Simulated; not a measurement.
Single-point calculation of AlCu3

System: AlCu3 (8 atoms in the cell).
Method: DFT PBEsol, scalar-relativistic, plane waves, PAW, no spin polarisation.

The structure derives from a Materials Project entry. It belongs to a series of runs on one base structure; here: all Al atoms moved 0.1 A in one direction. Figures and captions count atoms from 1; the log counts them from 0 in places.

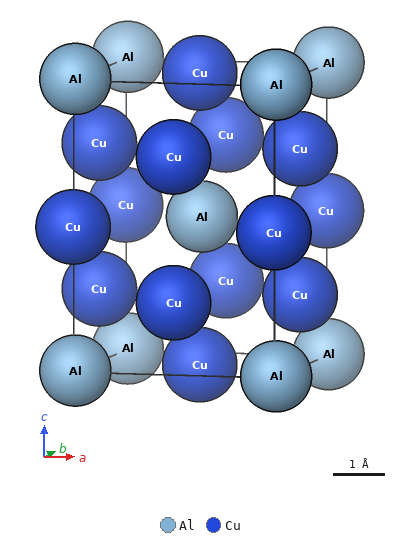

Fig. 1: The structure as given in the input (spheres-only view of the cell of the calculation, seen slightly off an axis). An atom can appear more than once, as a periodic image.

## Input
```yaml
crystal:
  lattice:
    - [0.0, -2.883470478, -2.883470478]
    - [0.0, 2.883470478, -2.883470478]
    - [5.7669409561, 0.0, 0.0]
  atoms:
    - { symbol: Al, position: [0.5110881468, 0.488890174, 0.5067783934] }
    - { symbol: Al, position: [0.0110881468, 0.988890174, 0.0067783934] }
    - { symbol: Cu, position: [0.4963039511, 0.5037032753, -0.0022594645] }
    - { symbol: Cu, position: [-0.0036960489, 0.0037032753, 0.4977405355] }
    - { symbol: Cu, position: [-0.0036960489, 0.5037032753, 0.7477405355] }
    - { symbol: Cu, position: [0.4963039511, 0.0037032753, 0.2477405355] }
    - { symbol: Cu, position: [-0.0036960489, 0.5037032753, 0.2477405355] }
    - { symbol: Cu, position: [0.4963039511, 0.0037032753, 0.7477405355] }
basis:
  ecutwfc: 420
kpoints:
  mp_grid: { grid: [8, 8, 6] }
hamiltonian:
  xc: pbesol
scf:
  occupations: { method: gaussian, width: 0.15 }
output:
  forces: true
  stress: true
  eigenvalues: true
```

Launch command:
```bash
dft run input.yaml --threads 2 --pin off --max-ram 5120MiB --backend cpu --events-out ev --progress --plain --runs-dir out
```

## What the program printed
```
Engine: dft, x86_64-unknown-linux-gnu
Pseudopotentials: kind: paw
Pseudopotential: Al, paw, valence charge 3, recommended cutoff 420 eV (normal), Al.paw
Pseudopotential: Cu, paw, valence charge 19, recommended cutoff 420 eV (normal), Cu.paw
Functional definition: PBEsol
  exchange = pbesol_x
  correlation = pbesol_c
Crystal: 8 atoms, lattice volume = 95.897 Å³
Basis set: ecut = 420 eV, 1875 PW (Γ), exchange–correlation on 60×60×80 points (8 copies of the dense FFT grid, shifted against one another)
Bands: 72, of which v1, the nominal top of the filled ones, is band 60 counted from 1 (59 counted from 0)
Symmetry: 2 space group operations
Space group: P1 (ITA 1), of the structure as read, at distance tolerance 4.6e-5 Å
k-points: 196 of 384 (time reversal used)
Non-local potential: Al, projectors of the file, l = 0: 2, l = 1: 2, l = 2: 1
Non-local potential: Cu, projectors of the file, l = 0: 3, l = 1: 2, l = 2: 3, l = 3: 1
PAW form: soft (Blöchl's): semilocal exchange-correlation on the pseudo side does not see the compensation charge
PAW frozen core: Al, regenerated for the run's functional, and the local potential with it (the file was generated under x = pbe(κ = 0.804, μ = 0.2195149727645171), c = pbe(β = 0.06672455060314922))
PAW frozen core: Cu, regenerated for the run's functional, and the local potential with it (the file was generated under x = pbe(κ = 0.804, μ = 0.2195149727645171), c = pbe(β = 0.06672455060314922))
PAW one-centre angular grid: Al, 110 points (default); XC on 64 Gauss nodes
PAW one-centre angular grid: Cu, 590 points (default); XC on 64 Gauss nodes
Initial density: superposition of atomic densities (neutral atoms: chi_scale 0, normalization atom), corrected by the library's trained network
Initial wavefunctions: pseudopotential atomic-orbital guess
Functional: x = pbesol(κ = 0.804, μ = 0.12345679012345678), c = pbesol(β = 0.046)
SCF iter   1: F=—  HF=-40583.108918 eV  |F-HF|=—  |Δ(HF+E_count)|=         —  Δρ=1.32e-2  dr2=8.26e-2  ethr=1.77e-3  ⟨swp⟩=5.4  Hψ=51517  notcnv=0  defer=78
preconditioner: auto → Kerker (q_TF=auto, 2.832 Å⁻¹)  [metal: Δε(μ)=0.077 eV  Ē_g=8.840 eV  σ=0.150 eV  W_gap=0.27  n_scr=36 (ndim 8)  ℏωp=32.2 eV  f_vac=0.000  D(μ)=2.58/eV (n_scr^D=20)]
SCF iter   2: F=—  HF=-40583.089320 eV  |F-HF|=—  |Δ(HF+E_count)|=   1.96e-2  Δρ=1.04e-3  dr2=1.11e-3  ethr=6.89e-5  ⟨swp⟩=2.0  Hψ=23575  notcnv=0  defer=138
SCF iter   3: F=—  HF=-40583.088416 eV  |F-HF|=—  |Δ(HF+E_count)|=   9.04e-4  Δρ=1.38e-3  dr2=1.20e-3  ethr=9.27e-7  ⟨swp⟩=2.0  Hψ=23728  notcnv=0  defer=138
SCF iter   4: F=—  HF=-40583.088023 eV  |F-HF|=—  |Δ(HF+E_count)|=   3.93e-4  Δρ=3.55e-4  dr2=1.16e-4  ethr=9.27e-7  ⟨swp⟩=2.3  Hψ=18753  notcnv=0  defer=138
SCF iter   5: F=—  HF=-40583.087994 eV  |F-HF|=—  |Δ(HF+E_count)|=   2.91e-5  Δρ=2.60e-4  dr2=6.46e-5  ethr=9.71e-8  ⟨swp⟩=2.0  Hψ=21514  notcnv=0  defer=138
SCF iter   6: F=—  HF=-40583.087989 eV  |F-HF|=—  |Δ(HF+E_count)|=   5.33e-6  Δρ=4.93e-5  dr2=3.66e-6  ethr=5.38e-8  ⟨swp⟩=2.2  Hψ=18613  notcnv=0  defer=138
SCF iter   7: F=—  HF=-40583.087989 eV  |F-HF|=—  |Δ(HF+E_count)|=   6.26e-7  Δρ=1.16e-5  dr2=1.92e-7  ethr=3.05e-9  ⟨swp⟩=2.0  Hψ=20193  notcnv=0  defer=138
SCF iter   8: F=-40583.087989 eV  HF=-40583.087989 eV  |F-HF|=9.18e-9  |Δ(HF+E_count)|=   5.64e-8  Δρ=3.54e-6  dr2=1.25e-8  ethr=8.33e-11  ⟨swp⟩=7.8  Hψ=52863  notcnv=0
SCF 1 converged in 8 iterations: F = -40583.087989 eV  dr2 = 1.25e-8
  greatest PAW one-centre occupation: 1.000 electrons in one spin orbital (limit 2), on the Cu atom at site 3 (counted from 0), in its partial waves of l = 0
SCF converged after 8 iterations
Free energy (F): -40583.087989 eV
Harris-Foulkes:  -40583.087989 eV  (|F-HF|=9.18e-9)
Internal energy: -40583.059645 eV  (E = F + TS)
E sigma→0 (E₀):  -40583.073817 eV
Entropy (-TS):   -0.028344 eV (-3.543 meV/atom)
Fermi energy:    15.354253 eV
--- Per-component energies (eV) ---
  E_band       = -2305.912042
  E_kinetic    = 1853.224913
  E_local      = -27726.700907  (includes V_loc(G=0)·N_el)
  E_nonlocal   = 2363.336180
  E_hartree    = 12327.910540
  E_xc         = -618.009719
  E_vxc        = -757.340345  (∫ρ·V_xc dr)
  E_paw        = -10662.227919  (= ΣΔE_a)
  E_vpaw       = -2694.259914  (= ΣTr[D̂ρ^β])
  E_aug_tail   = 0.001566  (compensation charges beyond the density's cutoff)
  E_ewald      = -18121.869791
  E_core_change = 1.275491  (= ΣΔE_core)
  E_smearing   = -0.028344  (= −TS)
  E_closure    = 0.000000  (closes the sum)
  Σ components = -40583.087989   (vs F -40583.087989, Δ=0.00e0)
--- Forces (eV/Å), atoms counted from 1 ---
  atom   1  Al    -0.38315163     0.61859025    -0.00061512
  atom   2  Al    -0.38315163     0.61859025    -0.00061512
  atom   3  Cu     0.02718341    -0.04633943     0.00004299
  atom   4  Cu     0.02718341    -0.04633943     0.00004299
  atom   5  Cu     0.17789960    -0.28607293    -0.05150725
  atom   6  Cu     0.17789960    -0.28607293    -0.05150725
  atom   7  Cu     0.17806652    -0.28617489     0.05207943
  atom   8  Cu     0.17806652    -0.28617489     0.05207943
  max |Σ_I F_I| component: 6.01e-6 eV/Å
--- Stress (GPa, compression-positive) ---
        1.088834      -0.290625       0.000293
       -0.290625       0.105678      -0.000536
        0.000293      -0.000536       0.236905
  P = ⅓ Tr σ = 0.4771 GPa (4.771 kbar)
--- Band table (eV; the first three rows and the last of 196) ---
  k-point 0: bands = ["-97.5361", "-97.5351", "-97.5344", "-97.5337", "-97.2162", "-97.2160", "-55.0887", "-55.0825", "-55.0821", "-55.0787", "-55.0592", "-55.0584", "-55.0518", "-55.0508", "-55.0377", "-55.0328", "-55.0324", "-55.0258", "-54.7379", "-54.7373", "-54.7355", "-54.7352", "-54.7351", "-54.7334", "4.6611", "8.5065", "8.7898", "10.1327", "10.3173", "10.5736", "10.6089", "10.7148", "10.7271", "10.7622", "11.3105", "11.3246", "11.4102", "11.5519", "11.5526", "11.5548", "11.8267", "11.8314", "12.2835", "12.3946", "12.5880", "12.5946", "12.5949", "12.7068", "12.7573", "12.7802", "12.7846", "12.8987", "12.9017", "13.0247", "13.0308", "13.0707", "13.1752", "13.1805", "13.2799", "17.3456", "17.7376", "19.0221", "19.0284", "19.1029", "19.5458", "19.6070", "19.6234", "20.5407", "21.8648", "22.1282", "22.1596", "22.1608"]
  k-point 1: bands = ["-97.5361", "-97.5352", "-97.5344", "-97.5337", "-97.2162", "-97.2160", "-55.0882", "-55.0828", "-55.0818", "-55.0788", "-55.0592", "-55.0585", "-55.0517", "-55.0508", "-55.0374", "-55.0328", "-55.0323", "-55.0263", "-54.7377", "-54.7372", "-54.7356", "-54.7353", "-54.7350", "-54.7335", "4.7902", "7.6342", "9.3321", "10.3941", "10.4026", "10.4925", "10.6253", "10.7540", "10.7642", "10.8102", "11.2584", "11.2821", "11.3363", "11.4961", "11.5723", "11.5751", "11.8775", "11.8818", "12.3514", "12.3637", "12.4699", "12.5246", "12.5266", "12.5439", "12.5447", "12.7406", "12.7592", "12.7792", "12.8456", "12.8723", "12.9057", "12.9942", "13.6589", "13.8312", "13.8467", "17.3890", "17.7790", "18.0033", "18.0144", "18.7498", "18.9489", "20.5539", "20.5679", "20.6596", "21.6100", "22.5575", "22.5617", "22.5987"]
  k-point 2: bands = ["-97.5359", "-97.5354", "-97.5342", "-97.5338", "-97.2161", "-97.2160", "-55.0871", "-55.0840", "-55.0809", "-55.0792", "-55.0592", "-55.0588", "-55.0513", "-55.0508", "-55.0367", "-55.0340", "-55.0312", "-55.0277", "-54.7373", "-54.7369", "-54.7359", "-54.7358", "-54.7347", "-54.7338", "5.1737", "6.6399", "9.6746", "10.2635", "10.6403", "10.7358", "10.7634", "10.8439", "10.8635", "10.9075", "11.1035", "11.1732", "11.1987", "11.2998", "11.6409", "11.6433", "11.9529", "11.9552", "12.1582", "12.1591", "12.3140", "12.3260", "12.4117", "12.4128", "12.5137", "12.7632", "12.7747", "12.7937", "12.8076", "12.8848", "12.9159", "12.9475", "14.6248", "14.6919", "14.8048", "16.7872", "16.8028", "17.5280", "17.9187", "18.0273", "18.2021", "18.9791", "21.5536", "21.5790", "22.9511", "23.7573", "23.7705", "23.7941"]
  k-point 195: bands = ["-97.5348", "-97.5348", "-97.5348", "-97.5348", "-97.2162", "-97.2162", "-55.0880", "-55.0880", "-55.0772", "-55.0772", "-55.0613", "-55.0613", "-55.0492", "-55.0492", "-55.0377", "-55.0377", "-55.0278", "-55.0278", "-54.7377", "-54.7377", "-54.7356", "-54.7356", "-54.7333", "-54.7333", "8.7281", "8.7281", "9.5722", "9.5722", "9.5769", "9.5769", "10.0834", "10.0834", "11.3878", "11.3878", "11.4219", "11.4219", "11.4638", "11.4638", "11.4672", "11.4672", "11.7224", "11.7224", "11.7289", "11.7289", "12.1546", "12.1546", "12.2908", "12.2908", "12.8257", "12.8257", "12.8276", "12.8276", "12.9898", "12.9898", "13.0206", "13.0206", "13.1789", "13.1789", "13.3896", "13.3896", "13.3933", "13.3933", "20.8808", "20.8808", "20.9463", "20.9463", "20.9841", "20.9841", "21.2304", "21.2304", "26.5453", "26.5453"]
```

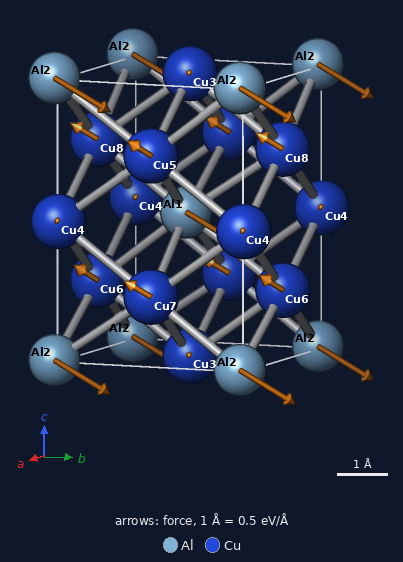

Fig. 2: Forces on the atoms as orange arrows (ball-and-stick view of the cell of the calculation, seen slightly off an axis; atoms are numbered from 1 in the order of the input). The largest act on Al1, Al2 (0.73 eV/Å); Cu5, Cu6, Cu7, Cu8 (0.34 eV/Å). The geometry is not a stationary point of this energy.

## Summary

```csv
quantity,value
outcome,converged
space group (tolerance 0.01 Å),Cm (8)
electrons treated,120
free energy,−40583.0880 eV
Fermi energy,15.354 eV
gap on the k-point mesh,none (metallic)
pressure,0.48 GPa
largest force (length of the vector),0.728 eV/Å
hardware,"2 threads of Intel Xeon (Sapphire Rapids), 32 GiB of memory available, shared host"
wall time,32 s (CPU time 63 s)
peak memory,1.1 GiB
```
